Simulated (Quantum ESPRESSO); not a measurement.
# VO2: which magnetic order is lowest, part 2 of 3

Does VO2 prefer parallel or opposed moments, or none?

Quantum ESPRESSO 7.5; LDA with U = 3.2 eV on V d (ortho-atomic projectors); plane waves with GBRV 1.5 LDA potentials, no spin-orbit coupling.

So far, absolute magnetization (μB): step 2 (start 1: ferro ++) 3.25.

### Step 3. Start 2: antiferro +−

Input file pw.in:

```
&CONTROL
  calculation = 'scf'
  prefix = 'pwscf'
  outdir = './tmp'
  pseudo_dir = './pseudo'
  disk_io = 'nowf'
/
&SYSTEM
  ibrav = 0
  nat = 6
  ntyp = 3
  ecutwfc = 40
  ecutrho = 280
  nbnd = 35
  occupations = 'smearing'
  smearing = 'fd'
  degauss = 0.00734986
  nspin = 2
  starting_magnetization(1) = 0.1538
  starting_magnetization(2) = -0.1538
  starting_magnetization(3) = 0
/
&ELECTRONS
  conv_thr = 1.2d-08
  electron_maxstep = 150
  mixing_beta = 0.3
/
ATOMIC_SPECIES
V1     50.9415 v_lda_v1.4.uspp.F.UPF
V2     50.9415 v_lda_v1.4.uspp.F.UPF
O      15.9990 o_lda_v1.2.uspp.F.UPF
CELL_PARAMETERS bohr
   8.4636184396    0.0000000000    0.0000000000
   0.0000000000    8.5595371582    0.0000000000
   0.0000000000    0.0000000000    5.7400620008
ATOMIC_POSITIONS crystal
V1      0.0000000000    0.0000000000    0.5000000000
V2      0.5000000000    0.5000000000    0.0000000000
O       0.2902670000    0.3083260000    0.5000000000
O       0.7097330000    0.6916740000    0.5000000000
O       0.2097330000    0.8083260000    0.0000000000
O       0.7902670000    0.1916740000    0.0000000000
K_POINTS automatic
8 8 8 0 0 0
HUBBARD {ortho-atomic}
U V1-3d 3.2000
U V2-3d 3.2000
```

Launch:

```bash
> OMP_NUM_THREADS=1 mpirun -n 2 pw.x -nk 2 -in pw.in > pw.out
```

The log of the run:

```text
[banner, memory and clock lines left out]
Program PWSCF v.7.5 starts

     Message from routine setup:
     using ibrav=0 with symmetry is DISCOURAGED, use correct ibrav instead

     bravais-lattice index     =            0
     lattice parameter (alat)  =       8.4636  a.u.
     unit-cell volume          =     415.8368 (a.u.)^3
     number of atoms/cell      =            6
     number of atomic types    =            3
     number of electrons       =        50.00
     number of Kohn-Sham states=           35
     kinetic-energy cutoff     =      40.0000  Ry
     charge density cutoff     =     280.0000  Ry
     scf convergence threshold =      1.2E-08
     mixing beta               =       0.3000
     number of iterations used =            8  plain     mixing
     Exchange-correlation= SLA  PZ   NOGX NOGC
                           (   1   1   0   0   0   0   0)
     Hubbard projectors: ortho-atomic
     Hubbard parameters of DFT+U (Dudarev formulation) in eV:
     U(V1-3d) =  3.2000
     U(V2-3d) =  3.2000

     Internal variables: lda_plus_u =T, lda_plus_u_kind = 0

     Internal variables: orbital_resolved =F, hub_pot_fix =F, apply_U = F

     celldm(1)=   8.463618  celldm(2)=   0.000000  celldm(3)=   0.000000
     celldm(4)=   0.000000  celldm(5)=   0.000000  celldm(6)=   0.000000

     crystal axes: (cart. coord. in units of alat)
               a(1) = (   1.000000   0.000000   0.000000 )
               a(2) = (   0.000000   1.011333   0.000000 )
               a(3) = (   0.000000   0.000000   0.678204 )

     reciprocal axes: (cart. coord. in units 2 pi/alat)
               b(1) = (  1.000000  0.000000  0.000000 )
               b(2) = (  0.000000  0.988794  0.000000 )
               b(3) = (  0.000000  0.000000  1.474482 )

     PseudoPot. # 1 for V  read from file:
     v_lda_v1.4.uspp.F.UPF
     Pseudo is Ultrasoft + core correction, Zval = 13.0

     PseudoPot. # 2 for V  read from file:
     v_lda_v1.4.uspp.F.UPF
     Pseudo is Ultrasoft + core correction, Zval = 13.0

     PseudoPot. # 3 for O  read from file:
     o_lda_v1.2.uspp.F.UPF
     Pseudo is Ultrasoft + core correction, Zval =  6.0

     atomic species   valence    mass     pseudopotential
     V1               13.00    50.94150     V ( 1.00)
     V2               13.00    50.94150     V ( 1.00)
     O                 6.00    15.99900     O ( 1.00)

     Starting magnetic structure
     atomic species   magnetization
     V1              0.154
     V2             -0.154
     O               0.000

      4 Sym. Ops., with inversion, found

   Cartesian axes

     site n.     atom                  positions (alat units)
         1        V1     tau(   1) = (   0.0000000   0.0000000   0.3391021  )
         2        V2     tau(   2) = (   0.5000000   0.5056665   0.0000000  )
         3        O      tau(   3) = (   0.2902670   0.3118203   0.3391021  )
         4        O      tau(   4) = (   0.7097330   0.6995128   0.3391021  )
         5        O      tau(   5) = (   0.2097330   0.8174868   0.0000000  )
         6        O      tau(   6) = (   0.7902670   0.1938463   0.0000000  )

     number of k points=   170  Fermi-Dirac smearing, width (Ry)=  0.0073

     Number of k-points >= 100: set verbosity='high' to print them.

     Dense  grid:    32855 G-vectors     FFT dimensions: (  45,  45,  32)

     Smooth grid:    14219 G-vectors     FFT dimensions: (  36,  36,  24)

     Check: negative core charge=   -0.000004
     Generating pointlists ...
     new r_m :   0.1757 (alat units)  1.4873 (a.u.) for type    1
     new r_m :   0.1757 (alat units)  1.4873 (a.u.) for type    2
     new r_m :   0.1757 (alat units)  1.4873 (a.u.) for type    3

     Initial potential from superposition of free atoms

     starting charge      49.9979, renormalised to      50.0000

     negative rho (up, down):  5.697E-04 4.147E-04

     STARTING HUBBARD OCCUPATIONS:

     =================== HUBBARD OCCUPATIONS ===================
     ------------------------ ATOM    1 ------------------------
     Tr[ns(  1)] (up, down, total) =   3.00000  0.00000  3.00000
     Atomic magnetic moment for atom   1 =   3.00000
     [... lines left out ...]
     ------------------------ ATOM    2 ------------------------
     Tr[ns(  2)] (up, down, total) =   0.00000  3.00000  3.00000
     Atomic magnetic moment for atom   2 =  -3.00000
     [... lines left out ...]
     Number of occupied Hubbard levels =    6.0000

     Atomic wfc used for Hubbard projectors are orthogonalized

     Starting wfcs are   36 randomized atomic wfcs

     Self-consistent Calculation

     iteration #  1     ecut=    40.00 Ry     beta= 0.30
     Davidson diagonalization with overlap
     ethr =  1.00E-02,  avg # of iterations =  3.5

     =================== HUBBARD OCCUPATIONS ===================
     ------------------------ ATOM    1 ------------------------
     Tr[ns(  1)] (up, down, total) =   1.63138  0.47952  2.11090
     Atomic magnetic moment for atom   1 =   1.15186
     [... lines left out ...]
     ------------------------ ATOM    2 ------------------------
     Tr[ns(  2)] (up, down, total) =   0.47950  1.63183  2.11133
     Atomic magnetic moment for atom   2 =  -1.15234
     [... lines left out ...]
     Number of occupied Hubbard levels =    4.2222

     negative rho (up, down):  6.045E-04 7.255E-04

     total energy              =    -418.58217088 Ry
     estimated scf accuracy    <       3.00219116 Ry

     total magnetization       =    -0.00 Bohr mag/cell
     absolute magnetization    =     2.42 Bohr mag/cell

     iteration #  2     ecut=    40.00 Ry     beta= 0.30
     Davidson diagonalization with overlap
     ethr =  6.00E-03,  avg # of iterations =  2.0

     negative rho (up, down):  4.807E-04 7.924E-04

     total energy              =    -419.09855650 Ry
     estimated scf accuracy    <       0.99329259 Ry

     total magnetization       =     0.00 Bohr mag/cell
     absolute magnetization    =     3.21 Bohr mag/cell

     [... further iterations left out ...]

     iteration # 16     ecut=    40.00 Ry     beta= 0.30
     Davidson diagonalization with overlap
     ethr =  3.64E-11,  avg # of iterations =  1.0

     negative rho (up, down):  1.477E-03 1.170E-03

     total energy              =    -419.33100047 Ry
     estimated scf accuracy    <       0.00000001 Ry

     total magnetization       =     0.00 Bohr mag/cell
     absolute magnetization    =     2.24 Bohr mag/cell

     iteration # 17     ecut=    40.00 Ry     beta= 0.30
     Davidson diagonalization with overlap
     ethr =  2.91E-11,  avg # of iterations =  2.0

     negative rho (up, down):  1.477E-03 1.170E-03

     Magnetic moment per site  (integrated on atomic sphere of radius R)
     atom   1 (R=0.176)  charge=  9.4182  magn=  0.8209
     atom   2 (R=0.176)  charge=  9.4188  magn= -0.8210
     atom   3 (R=0.176)  charge=  5.2642  magn= -0.0172
     atom   4 (R=0.176)  charge=  5.2642  magn= -0.0172
     atom   5 (R=0.176)  charge=  5.2647  magn=  0.0172
     atom   6 (R=0.176)  charge=  5.2647  magn=  0.0172

     End of self-consistent calculation

     =================== HUBBARD OCCUPATIONS ===================
     ------------------------ ATOM    1 ------------------------
     Tr[ns(  1)] (up, down, total) =   2.10459  1.03622  3.14082
     Atomic magnetic moment for atom   1 =   1.06837
     [... lines left out ...]
     ------------------------ ATOM    2 ------------------------
     Tr[ns(  2)] (up, down, total) =   1.03623  2.10461  3.14084
     Atomic magnetic moment for atom   2 =  -1.06837
     [... lines left out ...]
     Number of occupied Hubbard levels =    6.2817

     Number of k-points >= 100: set verbosity='high' to print the bands.

     the Fermi energy is     9.5445 ev

!    total energy              =    -419.33100050 Ry
     estimated scf accuracy    <          8.5E-09 Ry
     smearing contrib. (-TS)   =      -0.00008383 Ry
     internal energy E=F+TS    =    -419.33091667 Ry

     The total energy is F=E-TS. E is the sum of the following terms:
     one-electron contribution =    -161.76231557 Ry
     hartree contribution      =     103.84576984 Ry
     xc contribution           =     -67.12954190 Ry
     ewald contribution        =    -294.65795026 Ry
     Hubbard energy            =       0.37312123 Ry

     total magnetization       =    -0.00 Bohr mag/cell
     absolute magnetization    =     2.24 Bohr mag/cell

     convergence has been achieved in  17 iterations
```

The job ended after 4.5 min (2 MPI ranks of Arm Neoverse V1, shared host; peak memory 0.7 GiB).

Spin moment in the atom's sphere by atom:

| atom | spin moment in the atom's sphere (μB) |
| --- | --- |
| V1 | 0.821 |
| V2 | -0.821 |
| O3 | -0.017 |
| O4 | -0.017 |
| O5 | 0.017 |
| O6 | 0.017 |

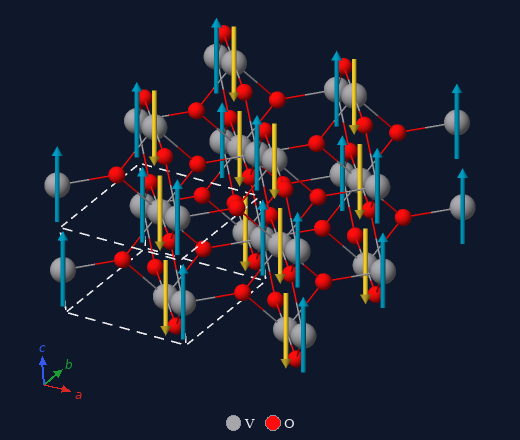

Spin moment in the atom's sphere as arrows, the longest 0.821 μB. Up and down stand for the sign. Arrows give size and sign along the axis of quantisation, drawn up and down the page. The two directions have two colours. 2×2×2 cells are drawn. Some periodic images of atoms are drawn too.

Numbers from this step:

```yaml
smearing_term_ts: 0.001141 eV
magnetization: 0 μB
absolute_magnetization: 2.238 μB
final_state: antiferromagnetic
```

### Step 4. Start 3: no spin polarisation

Input file pw.in:

```
&CONTROL
  calculation = 'scf'
  prefix = 'pwscf'
  outdir = './tmp'
  pseudo_dir = './pseudo'
  disk_io = 'nowf'
/
&SYSTEM
  ibrav = 0
  nat = 6
  ntyp = 2
  ecutwfc = 40
  ecutrho = 280
  nbnd = 35
  occupations = 'smearing'
  smearing = 'fd'
  degauss = 0.00734986
/
&ELECTRONS
  conv_thr = 1.2d-08
  electron_maxstep = 150
  mixing_beta = 0.3
/
ATOMIC_SPECIES
V      50.9415 v_lda_v1.4.uspp.F.UPF
O      15.9990 o_lda_v1.2.uspp.F.UPF
CELL_PARAMETERS bohr
   8.4636184396    0.0000000000    0.0000000000
   0.0000000000    8.5595371582    0.0000000000
   0.0000000000    0.0000000000    5.7400620008
ATOMIC_POSITIONS crystal
V       0.0000000000    0.0000000000    0.5000000000
V       0.5000000000    0.5000000000    0.0000000000
O       0.2902670000    0.3083260000    0.5000000000
O       0.7097330000    0.6916740000    0.5000000000
O       0.2097330000    0.8083260000    0.0000000000
O       0.7902670000    0.1916740000    0.0000000000
K_POINTS automatic
8 8 8 0 0 0
HUBBARD {ortho-atomic}
U V-3d 3.2000
```

The log of the run:

```text
     [... lines left out ...]
Program PWSCF v.7.5 starts
     [... lines left out ...]
     number of atoms/cell      =            6
     [... lines left out ...]
     number of electrons       =        50.00
     number of Kohn-Sham states=           35
     kinetic-energy cutoff     =      40.0000  Ry
     charge density cutoff     =     280.0000  Ry
     scf convergence threshold =      1.2E-08
     [... lines left out ...]
      8 Sym. Ops., with inversion, found ( 4 have fractional translation)
     [... lines left out ...]
     number of k points=   125  Fermi-Dirac smearing, width (Ry)=  0.0073
     [... lines left out ...]
     iteration # 36     ecut=    40.00 Ry     beta= 0.30
     [... lines left out ...]
     Tr[ns(  1)] =   3.22227
     [... lines left out ...]
     Tr[ns(  2)] =   3.22227
     [... lines left out ...]
     the Fermi energy is    10.3605 ev
!    total energy              =    -419.23562289 Ry
     estimated scf accuracy    <          2.1E-09 Ry
     smearing contrib. (-TS)   =      -0.01384572 Ry
     [... lines left out ...]
     convergence has been achieved in  36 iterations
```

The job ended after 4 min (2 MPI ranks; peak memory 0.4 GiB; 8.1 min of CPU time).

This step gave:

| Quantity | Value |
| --- | --- |
| smearing term TS | 0.1884 eV |
| final state | non-magnetic (no spin polarisation) |

[end of part 2 of 3]

[Logs and program files are shortened in this print: banners, set-up blocks, solver, clock and traceback lines can be left out without a mark of their own.]

[Logs are printed without paths, hosts, clocks, repeated set-up lines and the standing remarks that a program may print on its own settings, such as how far it seeks lower states.]

[Hosts, paths, dates, database ids (printed as entryN), source tags and the programs' standing remarks are cut or masked in the printed files.]

[Where a cell is said to come from a database of computed structures, the database is the Materials Project.]
